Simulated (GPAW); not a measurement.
# MgF2 (Sellaite): G0W0 with GPAW, start to end

How does a plane-wave GW calculation on MgF2 (Sellaite) run from the first input to the gap?

Program: GPAW 26.7.0. Level of theory: LDA and many-body steps on it, plane waves. Results are calculated unless marked as measured.

## 1. Set-up

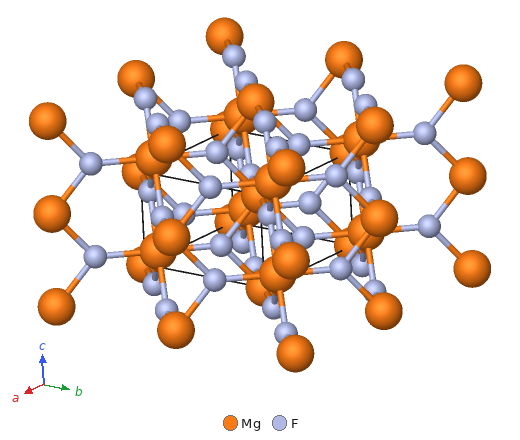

The starting structure, seen slightly off an axis (magnesium orange, fluorine light blue). 2×2×2 cells are drawn. Some periodic images of atoms are drawn too.

The cell and positions come from the Crystallography Open Database and are kept as given unless a step says otherwise.

## 2. Ground state

This step: GPAW 26.7.0; DFT, LDA, plane waves, PAW.

The ground-state density comes first.

run.py

```python
import json
import numpy as np
from gpaw.mpi import world
from ase import Atoms
from gpaw import GPAW, PW, FermiDirac

atoms = Atoms(['Mg', 'Mg', 'F', 'F', 'F', 'F'],
    cell=[[4.6250000000, 0.0000000000, 0.0000000000],
      [0.0000000000, 4.6250000000, 0.0000000000],
      [0.0000000000, 0.0000000000, 3.0520000000]],
    scaled_positions=[[0.0000000000, 0.0000000000, 0.0000000000],
      [0.5000000000, 0.5000000000, 0.5000000000],
      [0.3030000000, 0.3030000000, 0.0000000000],
      [0.1970000000, 0.8030000000, 0.5000000000],
      [0.6970000000, 0.6970000000, 0.0000000000],
      [0.8030000000, 0.1970000000, 0.5000000000]],
    pbc=(True, True, True))
calc = GPAW(mode=PW(600),
    xc='LDA',
    kpts={'size': (6, 6, 8), 'gamma': True},
    occupations=FermiDirac(0.001),
    nbands=-9,
    convergence={'density': 1e-6, 'bands': -3},
    maxiter=100,
    txt='gs.txt')
atoms.calc = calc
res = {'energy': atoms.get_potential_energy()}
kpts = calc.get_ibz_k_points()
res['kpts'] = kpts
res['eigenvalues'] = [calc.get_eigenvalues(kpt=k) for k in range(len(kpts))]
res['n_electrons'] = calc.get_number_of_electrons()
calc.write('gs.gpw')

if world.rank == 0:
    with open('result.json', 'w') as f:
        json.dump(res, f, default=lambda x: x.tolist())
```

Run with:

```bash
$ mpirun -n 8 gpaw python run.py
```

Numbers of over 12 decimals in the logs are rounded to 6 here.

The log of the run:

```text
__  _  _
 | _ |_)|_||  |
 |__||  | ||/\| - 26.7.0

Input parameters:
  mode=PW(ecut=600.0),
  convergence={'density': 1e-06, 'bands': -3},
  kpts=MonkhorstPack(size=(6, 6, 8), gamma=True),
  maxiter=100,
  nbands=-9,
  occupations=Occupations(name='fermi-dirac', width=0.001, fixmagmom=False),
  xc=XC(name='LDA')
  [... matrices ...]
Diagonalizing LCAO Hamiltonian
Converting LCAO to pw mode
    .----------.
   /|          |
  / |          |
 *  | F        |
 |  .---MgF----.
 | /       F  /
 |/  F       /
 Mg---------*

Atoms  # Å, Bohr magnetons
|   | symbol |        x |        y |        z |    initial magnetic moments |
| 0 |     Mg | 0.000000 | 0.000000 | 0.000000 | ( 0.0000,  0.0000,  0.0000) |
| 1 |     Mg | 2.312500 | 2.312500 | 1.526000 | ( 0.0000,  0.0000,  0.0000) |
| 2 |      F | 1.401375 | 1.401375 | 0.000000 | ( 0.0000,  0.0000,  0.0000) |
| 3 |      F | 0.911125 | 3.713875 | 1.526000 | ( 0.0000,  0.0000,  0.0000) |
| 4 |      F | 3.223625 | 3.223625 | 0.000000 | ( 0.0000,  0.0000,  0.0000) |
| 5 |      F | 3.713875 | 0.911125 | 1.526000 | ( 0.0000,  0.0000,  0.0000) |

Unit cell  # Å
| periodic |        x |        y |        z |  lengths |    angles |
|      yes | 4.625000 | 0.000000 | 0.000000 | 4.625000 | 90.000000 |
|      yes | 0.000000 | 4.625000 | 0.000000 | 4.625000 | 90.000000 |
|      yes | 0.000000 | 0.000000 | 3.052000 | 3.052000 | 90.000000 |

Number of symmetries: 8
Symmetry operations  # r_c * U_cc + t_c -> r_c
|   | kind |            matrix            |
| 0 |  E   |  1, 0, 0,  0, 1, 0,  0, 0, 1 |
| 1 |  σ   |  1, 0, 0,  0, 1, 0,  0, 0,-1 |
| 2 |  σ   |  0, 1, 0,  1, 0, 0,  0, 0, 1 |
| 3 |  C2  |  0, 1, 0,  1, 0, 0,  0, 0,-1 |
| 4 |  σ   |  0,-1, 0, -1, 0, 0,  0, 0, 1 |
| 5 |  C2  |  0,-1, 0, -1, 0, 0,  0, 0,-1 |
| 6 |  C2  | -1, 0, 0,  0,-1, 0,  0, 0, 1 |
| 7 |  i   | -1, 0, 0,  0,-1, 0,  0, 0,-1 |

BZ-sampling:
  Number of BZ points: 288
  Number of IBZ points: 65

  Monkhorst-Pack size: [6, 6, 8]
  Monkhorst-Pack shift: [0.083333, 0.083333, 0.0625]

K-points  # in reciprocal-cell coordinates
|     |                                coordinates |     weight |
|   0 | (  0.00000000,   0.00000000,   0.00000000) | 0.00347222 |
|   1 | (  0.00000000,   0.00000000,   0.12500000) | 0.00694444 |
|   2 | (  0.00000000,   0.00000000,   0.25000000) | 0.00694444 |
|   3 | (  0.00000000,   0.00000000,   0.37500000) | 0.00694444 |
|   4 | (  0.00000000,   0.00000000,   0.50000000) | 0.00347222 |
|   5 | (  0.16666667,  -0.16666667,   0.00000000) | 0.00694444 |
|   6 | (  0.16666667,  -0.16666667,   0.12500000) | 0.01388889 |
|   7 | (  0.16666667,  -0.16666667,   0.25000000) | 0.01388889 |
|   8 | (  0.16666667,  -0.16666667,   0.37500000) | 0.01388889 |
|   9 | (  0.16666667,  -0.16666667,   0.50000000) | 0.00694444 |
| ... |                                            |            |
|  64 | (  0.50000000,   0.50000000,   0.50000000) | 0.00347222 |

Plane wave coefficients: 2200
Cutoff: 600.0 eV

Spin-components: 1 (collinear spins)
Bands:           33
Projectors:      30
Spin-degeneracy: 2
Datatype:        complex128

  Storage: CPU
  Wave functions: 74_165_520 bytes (9_270_690 per core)
  Projectors: 56_186_000 bytes (7_023_250 per core)
  [... matrices ...]
Parallelization:
  kpt:    8
  domain: 1
  band:   1

Density:
  Valence electrons: 48.0
  Components: 1
  Grid points: [27 27 18]
  Charge: 0.0  # |e|

Potential:
  Grid points: [27 27 18]

species:
  Mg:
    name:    Magnesium
    Z:       12.0
    valence: 10
    core:    2
    charge:  0.0  # [|e|]
    compensation charges:
      type: gauss
      rc: 0.33  # [Å]
      lmax: 2
    cutoffs:
      filter: 1.86  # [Å]
      core: 0.54  # [Å]
    projectors
    | kind |    occ | energy [eV] | rcut [Å] |
    |   2s |  2.000 |     -79.291 |    1.090 |
    |   3s |  2.000 |      -4.782 |    1.090 |
    |   2p |  6.000 |     -46.725 |    1.085 |
    |   3p |  0.000 |      -1.374 |    1.085 |
    |    d |        |       0.000 |    1.037 |

    Using partial waves for Mg as LCAO basis

  F:
    name:    Fluorine
    Z:       9.0
    valence: 7
    core:    2
    charge:  0.0  # [|e|]
    compensation charges:
      type: gauss
      rc: 0.20  # [Å]
      lmax: 2
    cutoffs:
      filter: 1.14  # [Å]
      core: 0.74  # [Å]
    projectors
    | kind |    occ | energy [eV] | rcut [Å] |
    |   2s |  2.000 |     -29.647 |    0.635 |
    |   2p |  5.000 |     -11.293 |    0.635 |
    |    s |        |      -2.435 |    0.635 |
    |    p |        |      15.918 |    0.635 |
    |    d |        |       0.000 |    0.635 |

    Using partial waves for F as LCAO basis

Reference energy: -21650.295202  # eV

eigensolver:
  PPCG
  Converge bands: -3
  niter=2

density mixing:
  MSR1-Mixer
  Pratt-step length: 0.05
  Maximum mixing coefficient: 0.75
  Old densities: 10
  SVD Regularization: 0.005
  Good broyden scale: 1.0
  Trust region scale: 1.0
  Backstep threshold: 4.0
  History deletion threshold: 6.0
  Fourier metric: weight=20.0, sigma=0.015

occupation numbers:
  Fermi-Dirac:
    width: 0.0010  # eV

poisson solver:
  ecut: 4800.0  # eV

xc functional:
  name: None

Initialization done in: 3.617 s

convergence criteria:
- Maximum integral of absolute [dens]ity change: 1e-06 electrons / valence electron
- Maximum [total energy] change in last 3 cyles: 0.0005 eV / valence electron
- Maximum integral of absolute [eigenst]ate change: 4e-08 eV^2 / valence electron
maximum number of iterations: 100

SCF iterations
|iter     |     time |      energy | eigst |  dens |
|iter:   1|  |  -36.557458 | +0.59 |       |
|iter:   2|  |  -36.054813 | -0.50 | -1.12 |
|iter:   3|  |  -34.514038 | -0.51 | -1.17 |
|iter:   4|  |  -34.502804 | -2.20 | -1.67 |
|iter:   5|  |  -34.502697c| -2.88 | -1.96 |
|iter:   6|  |  -34.502686c| -4.29 | -3.16 |
|iter:   7|  |  -34.502692c| -5.00 | -3.53 |
|iter:   8|  |  -34.502690c| -5.81 | -4.29 |
|iter:   9|  |  -34.502690c| -6.92 | -4.85 |
|iter:  10|  |  -34.502690c| -7.57c| -5.54 |
|iter:  11|  |  -34.502690c| -8.24c| -6.11c|

Converged in 11 steps
SCF loop duration: 14.387 s (1.308 s/step)
Energy contributions relative to reference atoms: (reference = -21650.295202)
  [... matrices ...]
Energy contributions:
  Kinetic:          32.647778
  Coulomb:         -31.442172
  Zero:              0.562489
  External:          0.000000
  Xc:              -36.270786
  Entropy:          -0.000000
  Spinorbit:         0.000000
  ----------------------------
  Free energy:     -34.502690
  Extrapolated:    -34.502690

dipole moment: (-6.677749, -6.677749, -22.562446)  # |e|*Ang

Fermi level: 1.838
Eigenvalues  # (at kpt = [0.000, 0.000, 0.000])
| band index |      eig [eV] | occ [0-2] |
|          0 |       -70.344 |     2.000 |
|        ... |               |           |
|         16 |        -2.234 |     2.000 |
|         17 |        -2.204 |     2.000 |
|         18 |        -1.539 |     2.000 |
|         19 |        -1.539 |     2.000 |
|         20 |        -1.029 |     2.000 |
|         21 |        -0.618 |     2.000 |
|         22 |        -0.618 |     2.000 |
|         23 |        -0.292 |     2.000 |
|         24 |         6.475 |     0.000 |
[...]
|         28 |        13.751 |     0.000 |
|         29 |        15.183 |     0.000 |
|         30 |        15.302 |     0.000 |
|         31 |        17.811 |     0.000 |
|         32 |        17.829 |     0.000 |

Gap: 6.767 eV
Transition (v -> c):
  (s=0, k=0, n=23, [0.00, 0.00, 0.00]) -> (s=0, k=0, n=24, [0.00, 0.00, 0.00])
No difference between direct/indirect transitions
# Writing to gs.gpw (mode='')
  [... matrices ...]
```

Wall time 21 s (8 MPI ranks of AMD EPYC 7R43, shared host); peak memory 1.5 GiB; 2.7 min of CPU time.

This step gave:

- total energy: -34.50 eV
- gap: 6.767 eV
- k of the valence top: 0, 0, 0
- k of the conduction bottom: 0, 0, 0
- least direct gap: 6.767 eV

The gap is direct, at Γ.

## 3. Bands along the symmetry lines

The cheap functional maps the bands first; the places of the edges decide which points the dearer methods must see.

run.py

```python
import json
import numpy as np
from gpaw.mpi import world
from gpaw import GPAW

path = [[0.000000, 0.000000, 0.000000],
    [0.000000, 0.062500, 0.000000],
    [0.000000, 0.125000, 0.000000],
    [0.000000, 0.187500, 0.000000],
    [0.000000, 0.250000, 0.000000],
    [0.000000, 0.312500, 0.000000],
    [0.000000, 0.375000, 0.000000],
    [0.000000, 0.437500, 0.000000],
    [0.000000, 0.500000, 0.000000],
    [0.062500, 0.500000, 0.000000],
    [0.125000, 0.500000, 0.000000],
    [0.187500, 0.500000, 0.000000],
    [0.250000, 0.500000, 0.000000],
    [0.312500, 0.500000, 0.000000],
    [0.375000, 0.500000, 0.000000],
    [0.437500, 0.500000, 0.000000],
    [0.500000, 0.500000, 0.000000],
    [0.437500, 0.437500, 0.000000],
    [0.375000, 0.375000, 0.000000],
    [0.312500, 0.312500, 0.000000],
    [0.250000, 0.250000, 0.000000],
    [0.187500, 0.187500, 0.000000],
    [0.125000, 0.125000, 0.000000],
    [0.062500, 0.062500, 0.000000],
    [0.000000, 0.000000, 0.000000],
    [0.000000, 0.000000, 0.062500],
    [0.000000, 0.000000, 0.125000],
    [0.000000, 0.000000, 0.187500],
    [0.000000, 0.000000, 0.250000],
    [0.000000, 0.000000, 0.312500],
    [0.000000, 0.000000, 0.375000],
    [0.000000, 0.000000, 0.437500],
    [0.000000, 0.000000, 0.500000],
    [0.000000, 0.062500, 0.500000],
    [0.000000, 0.125000, 0.500000],
    [0.000000, 0.187500, 0.500000],
    [0.000000, 0.250000, 0.500000],
    [0.000000, 0.312500, 0.500000],
    [0.000000, 0.375000, 0.500000],
    [0.000000, 0.437500, 0.500000],
    [0.000000, 0.500000, 0.500000],
    [0.062500, 0.500000, 0.500000],
    [0.125000, 0.500000, 0.500000],
    [0.187500, 0.500000, 0.500000],
    [0.250000, 0.500000, 0.500000],
    [0.312500, 0.500000, 0.500000],
    [0.375000, 0.500000, 0.500000],
    [0.437500, 0.500000, 0.500000],
    [0.500000, 0.500000, 0.500000],
    [0.437500, 0.437500, 0.500000],
    [0.375000, 0.375000, 0.500000],
    [0.312500, 0.312500, 0.500000],
    [0.250000, 0.250000, 0.500000],
    [0.187500, 0.187500, 0.500000],
    [0.125000, 0.125000, 0.500000],
    [0.062500, 0.062500, 0.500000],
    [0.000000, 0.000000, 0.500000],
    [0.000000, 0.500000, 0.000000],
    [0.000000, 0.500000, 0.062500],
    [0.000000, 0.500000, 0.125000],
    [0.000000, 0.500000, 0.187500],
    [0.000000, 0.500000, 0.250000],
    [0.000000, 0.500000, 0.312500],
    [0.000000, 0.500000, 0.375000],
    [0.000000, 0.500000, 0.437500],
    [0.000000, 0.500000, 0.500000],
    [0.500000, 0.500000, 0.000000],
    [0.500000, 0.500000, 0.062500],
    [0.500000, 0.500000, 0.125000],
    [0.500000, 0.500000, 0.187500],
    [0.500000, 0.500000, 0.250000],
    [0.500000, 0.500000, 0.312500],
    [0.500000, 0.500000, 0.375000],
    [0.500000, 0.500000, 0.437500],
    [0.500000, 0.500000, 0.500000]]
calc = GPAW('gs.gpw').fixed_density(kpts=path,
    symmetry='off',
    nbands=34,
    convergence={'bands': 30},
    txt='bands.txt')
res = {}
kpts = calc.get_ibz_k_points()
res['kpts'] = kpts
res['eigenvalues'] = [calc.get_eigenvalues(kpt=k) for k in range(len(kpts))]
res['n_electrons'] = calc.get_number_of_electrons()

if world.rank == 0:
    with open('result.json', 'w') as f:
        json.dump(res, f, default=lambda x: x.tolist())
```

Run with:

```bash
$ mpirun -n 8 gpaw python run.py
```

The log of the run:

```text
Diagonalizing LCAO Hamiltonian
Converting LCAO to pw mode
convergence criteria:
- Maximum integral of absolute [eigenst]ate change: 4e-08 eV^2 / valence electron
maximum number of iterations: 100

SCF iterations
|iter     |     time |      energy | eigst |  dens |
|iter:   1|  |             | +0.74 |       |
|iter:   2|  |             | -0.14 |       |
|iter:   3|  |             | -0.64 |       |
[...]
|iter:  14|  |             | -6.79 |       |
|iter:  15|  |             | -7.35 |       |
|iter:  16|  |             | -7.81c|       |
SCF steps: 16
  __  _  _
 | _ |_)|_||  |
 |__||  | ||/\| - 26.7.0

Input parameters:
  mode=PW(ecut=600.0),
  convergence={'bands': 30},
  gpts=array([27, 27, 18]),
  kpts=KPoints(kpts=array([[0.    , 0.    , 0.    ],
         [0.    , 0.0625, 0.    ],
         [0.    , 0.125 , 0.    ],
         [0.    , 0.1875, 0.    ],
         [0.    , 0.25  , 0.    ],
         [0.    , 0.3125, 0.    ],
         [0.    , 0.375 , 0.    ],
[...]
[0.0625, 0.5   , 0.    ],
[...]
[0.1875, 0.5   , 0.    ],
[...]
[0.3125, 0.5   , 0.    ],
[...]
[0.4375, 0.4375, 0.    ],
[...]
[0.3125, 0.3125, 0.    ],
[...]
[0.1875, 0.1875, 0.    ],
[...]
[0.    , 0.    , 0.0625],
[...]
[0.    , 0.    , 0.1875],
[...]
[0.    , 0.    , 0.3125],
[...]
[0.    , 0.3125, 0.5   ],
[...]
[0.    , 0.4375, 0.5   ],
[...]
[0.3125, 0.5   , 0.5   ],
[...]
[0.4375, 0.5   , 0.5   ],
[...]
[0.1875, 0.1875, 0.5   ],
[...]
[0.0625, 0.0625, 0.5   ],
[...]
[0.5   , 0.5   , 0.25  ],
         [0.5   , 0.5   , 0.3125],
         [0.5   , 0.5   , 0.375 ],
         [0.5   , 0.5   , 0.4375],
         [0.5   , 0.5   , 0.5   ]])),
  maxiter=100,
  nbands=34,
  occupations=Occupations(name='fermi-dirac', width=0.001, fixmagmom=False),
  parallel={},
  symmetry=Symmetry(point_group=False, time_reversal=False),
  xc=XC(name='LDA')
```

It took 23 s on 8 MPI ranks; peak memory 1.6 GiB.

Numbers from this step:

```
gap                        : 6.767 eV
k of the valence top       : 0, 0, 0
k of the conduction bottom : 0, 0, 0
least direct gap           : 6.767 eV
```

The gap is 6.767 eV, as in the run before at this level.

Electronic bands along the path, in eV, zero at the top of the highest filled band:

```tsv
point	band 21	band 22	band 23	band 24	band 25	band 26	band 27	band 28
Γ	-0.74	-0.33	-0.33	0.00	6.77	11.85	11.85	13.30
X	-0.99	-0.99	-0.39	-0.39	9.18	9.18	13.09	13.09
M	-0.98	-0.98	-0.80	-0.80	10.90	10.90	10.94	10.94
Γ	-0.74	-0.33	-0.33	0.00	6.77	11.85	11.85	13.30
Z	-1.19	-1.19	-0.88	-0.88	11.50	11.50	14.55	14.55
R	-0.75	-0.75	-0.68	-0.68	12.38	12.38	13.11	13.11
A	-0.62	-0.62	-0.49	-0.49	12.90	12.90	12.95	12.95
Z	-1.19	-1.19	-0.88	-0.88	11.50	11.50	14.55	14.55
jump to X	-0.99	-0.99	-0.39	-0.39	9.18	9.18	13.09	13.09
R	-0.75	-0.75	-0.68	-0.68	12.38	12.38	13.11	13.11
jump to M	-0.98	-0.98	-0.80	-0.80	10.90	10.90	10.94	10.94
A	-0.62	-0.62	-0.49	-0.49	12.90	12.90	12.95	12.95
```

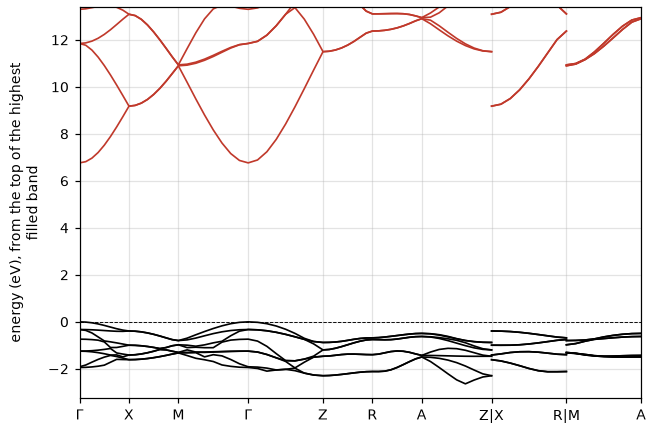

Electronic bands along the path; lines of filled and empty bands in two colours.

## 4. Empty states on the mesh, 4×4×6 mesh, 158 bands

The sums over transitions need many empty states on a uniform mesh; this step solves for them.

run.py

```python
import json
import numpy as np
from gpaw.mpi import world
from gpaw import GPAW

calc = GPAW('gs.gpw').fixed_density(kpts={'size': (4, 4, 6), 'gamma': True},
    parallel={'domain': 1, 'band': 1},
    txt='nscf.txt')
calc.diagonalize_full_hamiltonian(nbands=158)
calc.write('full.gpw', mode='all')
res = {}
kpts = calc.get_ibz_k_points()
res['kpts'] = kpts
res['eigenvalues'] = [calc.get_eigenvalues(kpt=k) for k in range(len(kpts))]
res['n_electrons'] = calc.get_number_of_electrons()

if world.rank == 0:
    with open('result.json', 'w') as f:
        json.dump(res, f, default=lambda x: x.tolist())
```

Run with:

```bash
$ mpirun -n 8 gpaw python run.py
```

The log of the run:

```text
Diagonalizing LCAO Hamiltonian
Converting LCAO to pw mode
convergence criteria:
- Maximum integral of absolute [eigenst]ate change: 4e-08 eV^2 / valence electron
maximum number of iterations: 100

SCF iterations
|iter     |     time |      energy | eigst |  dens |
|iter:   1|  |             | +0.70 |       |
|iter:   2|  |             | -0.27 |       |
|iter:   3|  |             | -0.98 |       |
[...]
|iter:  26|  |             | -6.92 |       |
|iter:  27|  |             | -7.14 |       |
|iter:  28|  |             | -7.59c|       |
SCF steps: 28
  __  _  _
 | _ |_)|_||  |
 |__||  | ||/\| - 26.7.0

Input parameters:
  mode=PW(ecut=600.0),
  convergence={'density': 1e-06, 'bands': -3},
  gpts=array([27, 27, 18]),
  kpts=MonkhorstPack(size=(4, 4, 6), gamma=True),
  maxiter=100,
  nbands=33,
  occupations=Occupations(name='fermi-dirac', width=0.001, fixmagmom=False),
  parallel={'domain': 1, 'band': 1},
  xc=XC(name='LDA')
Matrix size: 2192x2192
# Writing to full.gpw (mode='all')
  [... matrices ...]

timing:  # [seconds]
  Total: 33.043  # ━━━━━━━━━━━━━━━━━━━━━━━━━━━━━━━━━━━━━━━━━━━━━━━━━━━━━━━━━━
```

Wall time 48 s (8 MPI ranks); peak memory 4.5 GiB; 6.4 min of CPU time.

This step gave:

| Property | Result |
| --- | --- |
| gap | 6.767 eV |
| k of the valence top | 0, 0, 0 |
| k of the conduction bottom | 0, 0, 0 |
| least direct gap | 6.767 eV |
| k points computed | 28 |
| lowest point of the top converged band, above the valence top | 88.7252 eV |

On this mesh the gap is 6.767 eV.

(Part 1 of 2 ends here.)

[Paths, hosts, dates, memory and timing lines, banners, echoed tables and standing remarks are left out of the program output.]

[Logs are printed without paths, hosts, clocks, repeated set-up lines and the standing remarks that a program may print on its own settings, such as how far it seeks lower states.]

[Runs of the session that timed out or met a known fault of the program may be left out.]

[Hosts, paths, dates, database ids (printed as entryN), source tags and the programs' standing remarks are cut or masked in the printed files.]
